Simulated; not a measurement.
# Single-point calculation, with input and output: PtSe2

PtSe2 (P-3m1, 3 atoms in the cell), computed with DFT, PBE, dispersion d3bj, plane waves, PAW, no spin polarisation.

The structure derives from an entry of the Crystallography Open Database. Some settings of this run were made unusual or wrong on purpose. Figures and captions count atoms from 1; the log counts them from 0 in places.

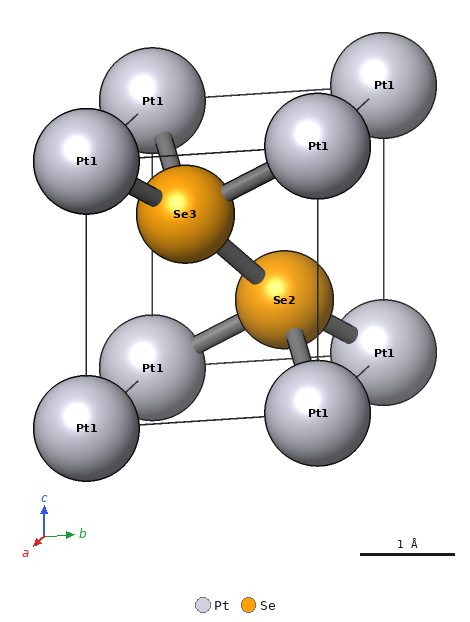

The input geometry (ball-and-stick view of the cell of the calculation, seen slightly off an axis; atoms are numbered from 1 in the order of the input).

What the run reported:

| quantity | value |
| --- | --- |
| outcome | converged |
| space group (tolerance 0.01 Å) | P-3m1 (164) |
| electrons treated | 50 |
| free energy | −23360.4872 eV |
| Fermi energy | 61.581 eV |
| gap on the k-point mesh | none (metallic) |
| pressure | 2459.62 GPa |
| largest force (length of the vector) | 50.348 eV/Å |
| hardware | 1 thread of Intel Xeon @ 2.70GHz, 189 GiB of memory available, shared host |
| wall time | 6.6 s |
| peak memory | 0.38 GiB |

A setting was made wrong on purpose: a lattice far too small (`crystal.lattice`). The atoms are squeezed together and the pressure is enormous. The program still converged, but the numbers can't be taken as results for the intended system. Results for this metal are sensitive to the k-point mesh.

Input file:
```yaml
crystal:
  lattice:
    - [2.55217961, 0.0, 0.0]
    - [-1.27608981, 2.21025238, 0.0]
    - [0.0, 0.0, 2.96811923]
  atoms:
    - { symbol: Pt, position: [0.0, 0.0, 0.0] }
    - { symbol: Se, position: [0.3333333333, 0.6666666667, 0.2925099779] }
    - { symbol: Se, position: [0.6666666667, 0.3333333333, 0.7074900221] }
basis:
  ecutwfc: 420
kpoints:
  mp_grid: { grid: [12, 12, 10] }
hamiltonian:
  xc: pbe
  dispersion: d3bj
scf:
  occupations: { method: fermi_dirac, width: 0.15 }
  max_iter: 50
output:
  forces: true
  eigenvalues: true
  stress: true
```

Run as:
```bash
dft run input.yaml --threads 1 --pin off --max-ram 3072MiB --backend cpu --events-out ev --progress --plain --runs-dir out
```

The program's output:
```
Engine: dft, x86_64-unknown-linux-gnu
Pseudopotentials: kind: paw
Pseudopotential: Pt, paw, valence charge 18, recommended cutoff 420 eV (normal), Pt.paw
Pseudopotential: Se, paw, valence charge 16, recommended cutoff 420 eV (normal), Se.paw
Functional definition: PBE
  parameter kappa = 0.804
  parameter beta = 0.06672455060314922
  exchange = pbe_x(kappa = kappa, mu = beta*pi^2/3)
  correlation = pbe_c(beta = beta)
Crystal: 3 atoms, lattice volume = 16.743 Å³
Basis set: ecut = 420 eV, 339 PW (Γ), exchange–correlation on 36×36×40 points (8 copies of the dense FFT grid, shifted against one another)
Bands: 30, of which v1, the nominal top of the filled ones, is band 25 counted from 1 (24 counted from 0)
Symmetry: 12 space group operations
Space group: P-3m1 (ITA 164), of the structure as read, at distance tolerance 2.6e-5 Å
k-points: 162 of 1440
Non-local potential: Pt, projectors of the file, l = 0: 3, l = 1: 2, l = 2: 2, l = 3: 1
Non-local potential: Se, projectors of the file, l = 0: 2, l = 1: 2, l = 2: 3, l = 3: 1
PAW form: soft (Blöchl's): semilocal exchange-correlation on the pseudo side does not see the compensation charge
PAW one-centre angular grid: Pt, 590 points (default); XC on 64 Gauss nodes
PAW one-centre angular grid: Se, 590 points (default); XC on 64 Gauss nodes
Initial density: superposition of atomic densities (neutral atoms: chi_scale 0, normalization atom), corrected by the library's trained network
Initial wavefunctions: pseudopotential atomic-orbital guess
Functional: x = pbe(κ = 0.804, μ = 0.2195149727645171), c = pbe(β = 0.06672455060314922)
SCF iter   1: F=—  HF=-23372.069909 eV  |F-HF|=—  |Δ(HF+E_count)|=         —  Δρ=5.30e-1  dr2=2.42e1  ethr=1.77e-3  ⟨swp⟩=7.0  Hψ=25824  notcnv=0
preconditioner: auto → none  [metal: Δε(μ)=0.028 eV  Ē_g=22.993 eV  σ=0.150 eV  W_gap=0.05  n_scr=8 (ndim 8)  ℏωp=42.6 eV  f_vac=0.000  D(μ)=0.40/eV (n_scr^D=0)  sad-step TF]
SCF iter   2: F=—  HF=-23364.727675 eV  |F-HF|=—  |Δ(HF+E_count)|=    7.34e0  Δρ=3.16e-1  dr2=9.59e0  ethr=1.77e-3  ⟨swp⟩=3.8  Hψ=11803  notcnv=0  defer=16
SCF iter   3: F=—  HF=-23361.012849 eV  |F-HF|=—  |Δ(HF+E_count)|=    3.71e0  Δρ=7.19e-2  dr2=1.33e0  ethr=1.77e-3  ⟨swp⟩=4.3  Hψ=13177  notcnv=0  defer=15
SCF iter   4: F=—  HF=-23360.494390 eV  |F-HF|=—  |Δ(HF+E_count)|=   5.18e-1  Δρ=1.76e-2  dr2=7.40e-2  ethr=1.77e-3  ⟨swp⟩=3.2  Hψ=10958  notcnv=0  defer=15
SCF iter   5: F=—  HF=-23360.480764 eV  |F-HF|=—  |Δ(HF+E_count)|=   1.36e-2  Δρ=4.53e-3  dr2=1.19e-3  ethr=1.48e-4  ⟨swp⟩=2.5  Hψ=8732  notcnv=0  defer=14
SCF iter   6: F=—  HF=-23360.487107 eV  |F-HF|=—  |Δ(HF+E_count)|=   6.34e-3  Δρ=1.44e-3  dr2=2.27e-4  ethr=2.39e-6  ⟨swp⟩=2.1  Hψ=9804  notcnv=0  defer=14
SCF iter   7: F=—  HF=-23360.487269 eV  |F-HF|=—  |Δ(HF+E_count)|=   1.62e-4  Δρ=5.34e-4  dr2=4.19e-5  ethr=4.55e-7  ⟨swp⟩=2.0  Hψ=8950  notcnv=0  defer=14
SCF iter   8: F=—  HF=-23360.487249 eV  |F-HF|=—  |Δ(HF+E_count)|=   2.00e-5  Δρ=4.13e-5  dr2=1.56e-7  ethr=8.39e-8  ⟨swp⟩=2.2  Hψ=8708  notcnv=0  defer=14
SCF iter   9: F=-23360.487249 eV  HF=-23360.487249 eV  |F-HF|=4.40e-10  |Δ(HF+E_count)|=   1.22e-8  Δρ=6.34e-6  dr2=2.62e-9  ethr=2.00e-10  ⟨swp⟩=8.1  Hψ=28940  notcnv=0
SCF 1 converged in 9 iterations: F = -23360.487249 eV  dr2 = 2.62e-9
  greatest PAW one-centre occupation: 1.134 electrons in one spin orbital (limit 2), on the Pt atom at site 0 (counted from 0), in its partial waves of l = 1
SCF converged after 9 iterations
Free energy (F): -23360.487249 eV
Harris-Foulkes:  -23360.487249 eV  (|F-HF|=4.40e-10)
Internal energy: -23360.449631 eV  (E = F + TS)
E sigma→0 (E₀):  -23360.468440 eV
Entropy (-TS):   -0.037618 eV (-12.539 meV/atom)
Fermi energy:    61.580945 eV
--- Per-component energies (eV) ---
  E_band       = 996.047387
  E_kinetic    = 1136.156799
  E_local      = -1614.530494  (includes V_loc(G=0)·N_el)
  E_nonlocal   = -942.311356
  E_hartree    = 1444.854994
  E_xc         = -544.386527
  E_vxc        = -596.188322  (∫ρ·V_xc dr)
  E_paw        = -13301.108883  (= ΣΔE_a)
  E_vpaw       = 123.211560  (= ΣTr[D̂ρ^β])
  E_aug_tail   = -0.000959  (compensation charges beyond the density's cutoff)
  E_ewald      = -9533.781181
  E_disp       = -5.342025  (pairwise vdW)
  E_smearing   = -0.037618  (= −TS)
  E_closure    = 0.000000  (closes the sum)
  Σ components = -23360.487249   (vs F -23360.487249, Δ=0.00e0)
--- Forces (eV/Å), atoms counted from 1 ---
  atom   1  Pt    -0.00000000    -0.00000000     0.00000000
  atom   2  Se    -0.00000000     0.00000000    50.34761822
  atom   3  Se     0.00000000    -0.00000000   -50.34761822
  max |Σ_I F_I| component: 1.85e-17 eV/Å
--- Stress (GPa, compression-positive) ---
     2626.317510      -0.000000      -0.000000
       -0.000000    2626.317510       0.000000
       -0.000000       0.000000    2126.211998
  P = ⅓ Tr σ = 2459.6157 GPa (24596.157 kbar)
--- Band table (eV; the first three rows and the last of 162) ---
  k-point 0: bands = ["-47.4160", "-3.8195", "-3.8195", "-3.1848", "5.0937", "5.0937", "5.8069", "5.8069", "5.8605", "5.8605", "5.9579", "6.0468", "6.9537", "6.9537", "25.3517", "35.0863", "38.3401", "38.3401", "45.7183", "45.7183", "47.3326", "54.9871", "55.4366", "58.8235", "58.8235", "60.9821", "60.9821", "65.0875", "65.0875", "68.1737"]
  k-point 1: bands = ["-47.4153", "-3.8215", "-3.8215", "-3.2068", "5.1360", "5.1360", "5.7298", "5.7298", "5.8918", "5.9352", "5.9352", "6.1097", "6.9131", "6.9131", "25.5887", "34.8970", "38.4128", "38.4128", "45.5668", "45.5668", "46.9343", "54.7265", "56.6056", "58.2659", "58.2659", "60.9578", "60.9578", "66.5293", "66.5293", "67.7794"]
  k-point 2: bands = ["-47.4136", "-3.8275", "-3.8275", "-3.2640", "5.2571", "5.2571", "5.6398", "5.6398", "5.8025", "6.0178", "6.0178", "6.1907", "6.7970", "6.7970", "26.2747", "34.2953", "38.6082", "38.6082", "45.2040", "45.2040", "46.2496", "54.7190", "56.6709", "56.6709", "58.6750", "62.2107", "62.2107", "66.8081", "68.6441", "69.3361"]
  k-point 161: bands = ["-47.2582", "-4.5244", "-4.5244", "-3.2677", "5.6422", "5.6903", "5.6903", "5.9028", "5.9435", "5.9435", "6.0925", "6.1342", "6.1788", "6.1788", "33.0512", "33.0512", "37.9976", "37.9976", "44.2955", "47.0399", "48.0509", "52.1199", "52.1199", "54.4558", "54.4558", "66.8364", "68.3107", "68.3107", "69.7598", "69.7598"]
```
